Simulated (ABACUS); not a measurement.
HgF2: band-structure run (part 1 of 2)

System: HgF2 (Fm-3m, 3 atoms in the cell).
Method: Kohn-Sham DFT of a periodic cell, LDA, PseudoDojo NC SR 0.4.1 LDA standard, no spin polarisation (ABACUS 3.10.1).

The structure derives from an entry of the Crystallography Open Database. It belongs to a series of runs on one base structure; here: bands on the converged density.

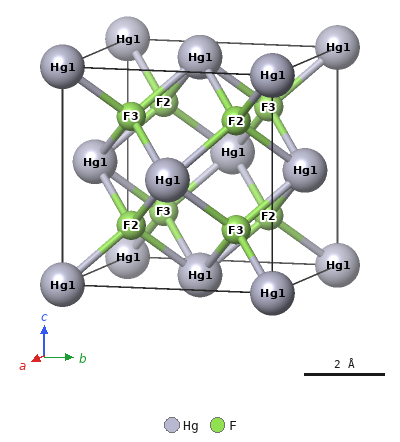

The input geometry (ball-and-stick view of the cell 4 times as large as that of the calculation, set on its symmetry axes, seen slightly off an axis; atoms are numbered from 1 in the order of the input). An atom can appear more than once, as a periodic image. Near neighbours in the periodic cell (some may lie outside the picture): Hg has 8 F at 2.40 Å; F has 4 Hg at 2.40 Å.

**Input**
```
INPUT_PARAMETERS
suffix              HgF2
calculation         nscf
basis_type          pw
pseudo_dir          ./
symmetry            -1
dft_functional      pz
ecutwfc             84.0
pseudo_rcut         7
nspin               1
nbands              27
ks_solver           dav
smearing_method     fd
smearing_sigma      0.00367493
scf_thr             1e-08
scf_nmax            100
mixing_type         broyden
mixing_beta         0.7
init_chg            file
pw_diag_thr         1e-07
out_band            1
kpar                4
```

**File STRU**
```
ATOMIC_SPECIES
Hg 200.5920 Hg.upf
F 18.9984 F.upf

LATTICE_CONSTANT
7.4027593915

LATTICE_VECTORS
0.0000000000 0.7071067812 0.7071067812
0.7071067812 0.0000000000 0.7071067812
0.7071067812 0.7071067812 0.0000000000

ATOMIC_POSITIONS
Cartesian

Hg
0.0
1
0.0000000000 0.0000000000 0.0000000000 1 1 1

F
0.0
2
1.0606601718 1.0606601718 1.0606601718 1 1 1
0.3535533906 0.3535533906 0.3535533906 1 1 1
```

**File KPT**
```
K_POINTS
12
Line
0.00000000 0.00000000 0.00000000 10 // G
0.50000000 0.00000000 0.50000000 10 // X
0.50000000 0.25000000 0.75000000 10 // W
0.37500000 0.37500000 0.75000000 10 // K
0.00000000 0.00000000 0.00000000 10 // G
0.50000000 0.50000000 0.50000000 10 // L
0.62500000 0.25000000 0.62500000 10 // U
0.50000000 0.25000000 0.75000000 10 // W
0.50000000 0.50000000 0.50000000 10 // L
0.37500000 0.37500000 0.75000000 1 // K
0.62500000 0.25000000 0.62500000 10 // U
0.50000000 0.00000000 0.50000000 1 // X
```

Run as:
```bash
OMP_NUM_THREADS=1 mpirun -np 4 abacus > log
```

**The program's output**
```
ABACUS v3.10.1

               Atomic-orbital Based Ab-initio Computation at UStc

 ------------------------------------------------------------------------------------

 READING GENERAL INFORMATION
                           global_out_dir = OUT.HgF2/
                           global_in_card = INPUT
                               pseudo_dir = ./
                              orbital_dir =
                                    DSIZE = 4
                                    GSIZE = 1

 READING UNITCELL INFORMATION
                                    ntype = 2
                  lattice constant (Bohr) = 7.40276
              lattice constant (Angstrom) = 3.91737

 READING ATOM TYPE 1
                               atom label = Hg
                      L=0, number of zeta = 1
                      L=1, number of zeta = 1
                      L=2, number of zeta = 1
             number of atom for this type = 1

 READING ATOM TYPE 2
                               atom label = F
                      L=0, number of zeta = 1
                      L=1, number of zeta = 1
                      L=2, number of zeta = 1
             number of atom for this type = 2

                        TOTAL ATOM NUMBER = 3
CARTESIAN COORDINATES ( UNIT =       7.402759391500 Bohr ).
    atom                   x                   y                   z     mag                  vx                  vy                  vz
tauc_Hg1            0.0000000000        0.0000000000        0.0000000000  0.0000        0.0000000000        0.0000000000        0.0000000000
tauc_F1            1.0606601718        1.0606601718        1.0606601718  0.0000        0.0000000000        0.0000000000        0.0000000000
tauc_F2            0.3535533906        0.3535533906        0.3535533906  0.0000        0.0000000000        0.0000000000        0.0000000000

                          Volume (Bohr^3) = 286.857
                             Volume (A^3) = 42.5078

 Lattice vectors: (Cartesian coordinate: in unit of a_0)
                   +0           +0.707107           +0.707107
            +0.707107                  +0           +0.707107
            +0.707107           +0.707107                  +0
 Reciprocal vectors: (Cartesian coordinate: in unit of 2 pi/a_0)
            -0.707107           +0.707107           +0.707107
            +0.707107           -0.707107           +0.707107
            +0.707107           +0.707107           -0.707107
 The esolver type has been set to : ksdft_pw

                PAO radial cut off (Bohr) = 7

 Read in pseudopotential file is Hg.upf
                     pseudopotential type = NC
          exchange-correlation functional = SLAPWNOGXNOGC
                 nonlocal core correction = 1
                        valence electrons = 20
                                     lmax = 3
                           number of zeta = 4
                     number of projectors = 7
                           L of projector = 0
                           L of projector = 0
                           L of projector = 1
                           L of projector = 1
                           L of projector = 2
                           L of projector = 2
                           L of projector = 3
 XC functional updated to : pz
          exchange-correlation functional = PZ
                PAO radial cut off (Bohr) = 7

 Read in pseudopotential file is F.upf
                     pseudopotential type = NC
          exchange-correlation functional = SLA PW NOGXNOGC
                 nonlocal core correction = 1
                        valence electrons = 7
                                     lmax = 2
                           number of zeta = 2
                     number of projectors = 5
                           L of projector = 0
                           L of projector = 0
                           L of projector = 1
                           L of projector = 1
                           L of projector = 2
 XC functional updated to : pz
          exchange-correlation functional = PZ
     initial pseudo atomic orbital number = 18

 SETUP THE ELECTRONS NUMBER
            electron number of element Hg = 20
      total electron number of element Hg = 20
             electron number of element F = 7
       total electron number of element F = 14
            AUTOSET number of electrons:  = 34
                           occupied bands = 17
                                   NBANDS = 27
                                   NLOCAL = 27

%%%%%%%%%%%%%%%%%%%%%%%%%%%%%%%%%%%%%%%%%%%%%%%%%%%%%%%%%%%%%%%%%%%%%%%%%%%%%%%%%%%%%%%%%%%%%%%%%%%%%%%%%%
 Warning: the number of valence electrons in pseudopotential > 12 for Hg: [Xe] 4f14 5d10 6s2
 Pseudopotentials with additional electrons can yield (more) accurate outcomes, but may be less efficient.
 If you're confident that your chosen pseudopotential is appropriate, you can safely ignore this warning.
%%%%%%%%%%%%%%%%%%%%%%%%%%%%%%%%%%%%%%%%%%%%%%%%%%%%%%%%%%%%%%%%%%%%%%%%%%%%%%%%%%%%%%%%%%%%%%%%%%%%%%%%%%

 SETUP THE PLANE WAVE BASIS
 energy cutoff for charge/potential (unit:Ry) = 336
            fft grid for charge/potential = [ 45, 45, 45 ]
                        fft grid division = [ 1, 1, 1 ]
        big fft grid for charge/potential = [ 45, 45, 45 ]
                                     nbxx = 91125
                                     nrxx = 91125

 SETUP PLANE WAVES FOR CHARGE/POTENTIAL
                    number of plane waves = 29939
                         number of sticks = 1273

 PARALLEL PW FOR CHARGE/POTENTIAL
     PROC   COLUMNS(POT)             PW
        1           1273          29939
 --------------- sum -------------------
        1           1273          29939
                            number of |g| = 314
                                  max |g| = 466
                                  min |g| = 0

----------- Double Check Mixing Parameters Begin ------------
mixing_type: broyden
mixing_beta: 0.7
mixing_gg0: 1
mixing_gg0_min: 0.1
mixing_ndim: 8
----------- Double Check Mixing Parameters End ------------

 SETUP K-POINTS
                                    nspin = 1
                                   nkstot = 102
K-POINTS DIRECT COORDINATES
 KPOINTS    DIRECT_X    DIRECT_Y    DIRECT_Z  WEIGHT
       1  0.00000000  0.00000000  0.00000000  1.0000
       2  0.05000000  0.00000000  0.05000000  1.0000
       3  0.10000000  0.00000000  0.10000000  1.0000
       4  0.15000000  0.00000000  0.15000000  1.0000
       5  0.20000000  0.00000000  0.20000000  1.0000
       6  0.25000000  0.00000000  0.25000000  1.0000
       7  0.30000000  0.00000000  0.30000000  1.0000
       8  0.35000000  0.00000000  0.35000000  1.0000
       9  0.40000000  0.00000000  0.40000000  1.0000
      10  0.45000000  0.00000000  0.45000000  1.0000
      11  0.50000000  0.00000000  0.50000000  1.0000
      12  0.50000000  0.02500000  0.52500000  1.0000
      13  0.50000000  0.05000000  0.55000000  1.0000
      14  0.50000000  0.07500000  0.57500000  1.0000
      15  0.50000000  0.10000000  0.60000000  1.0000
      16  0.50000000  0.12500000  0.62500000  1.0000
      17  0.50000000  0.15000000  0.65000000  1.0000
      18  0.50000000  0.17500000  0.67500000  1.0000
      19  0.50000000  0.20000000  0.70000000  1.0000
      20  0.50000000  0.22500000  0.72500000  1.0000
      21  0.50000000  0.25000000  0.75000000  1.0000
      22  0.48750000  0.26250000  0.75000000  1.0000
      23  0.47500000  0.27500000  0.75000000  1.0000
      24  0.46250000  0.28750000  0.75000000  1.0000
      25  0.45000000  0.30000000  0.75000000  1.0000
      26  0.43750000  0.31250000  0.75000000  1.0000
      27  0.42500000  0.32500000  0.75000000  1.0000
      28  0.41250000  0.33750000  0.75000000  1.0000
      29  0.40000000  0.35000000  0.75000000  1.0000
      30  0.38750000  0.36250000  0.75000000  1.0000
[... 72 further k points ...]

           k-point number in this process = 26
       minimum distributed K point number = 25

[... K-POINTS CARTESIAN COORDINATES: 26 rows ...]

[... K-POINTS DIRECT COORDINATES: 26 rows ...]

 SETUP PLANE WAVES FOR WAVE FUNCTIONS
     energy cutoff for wavefunc (unit:Ry) = 84
              fft grid for wave functions = [ 45, 45, 45 ]
                    number of plane waves = 4645
                         number of sticks = 367

 PARALLEL PW FOR WAVE FUNCTIONS
     PROC   COLUMNS(POT)             PW
        1            367           4645
 --------------- sum -------------------
        1            367           4645

 SETUP NONLOCAL PSEUDOPOTENTIALS IN PLANE WAVE BASIS
 Hg non-local projectors:
 projector 1 L=0
 projector 2 L=0
 projector 3 L=1
 projector 4 L=1
 projector 5 L=2
 projector 6 L=2
 projector 7 L=3
 F non-local projectors:
 projector 1 L=0
 projector 2 L=0
 projector 3 L=1
 projector 4 L=1
 projector 5 L=2
      TOTAL NUMBER OF NONLOCAL PROJECTORS = 51

 Init Non-Local PseudoPotential table :
 Init Non-Local-Pseudopotential done.

                                     npwx = 3748

 Make real space PAO into reciprocal space.
       max mesh points in Pseudopotential = 701
     dq(describe PAO in reciprocal space) = 0.01
                                    max q = 1104

 number of pseudo atomic orbitals for Hg is 4
WARNING: norm of atomic wavefunction # 3 of atomic type Hg is 0.999988, renormalized
WARNING: norm of atomic wavefunction # 4 of atomic type Hg is 0.999061, renormalized

 number of pseudo atomic orbitals for F is 2
WARNING: norm of atomic wavefunction # 2 of atomic type F is 0.999995, renormalized

 -------------------------------------------
 NONSELF-CONSISTENT
 -------------------------------------------
                                 init_chg = file
 try to read charge from file
 Read in the charge density: OUT.HgF2//HgF2-CHARGE-DENSITY.restart

 PW ALGORITHM --------------- ION=   1  ELEC=   1--------------------------------

 k(1/102) Iter steps (avg)=12 threshold=1e-07
 k(2/102) Iter steps (avg)=13 threshold=1e-07

 k(3/102) Iter steps (avg)=12 threshold=1e-07
 k(4/102) Iter steps (avg)=11 threshold=1e-07
 k(5/102) Iter steps (avg)=11 threshold=1e-07
 k(6/102) Iter steps (avg)=11 threshold=1e-07
 k(7/102) Iter steps (avg)=11 threshold=1e-07
 k(8/102) Iter steps (avg)=14 threshold=1e-07

 k(9/102) Iter steps (avg)=12 threshold=1e-07
```
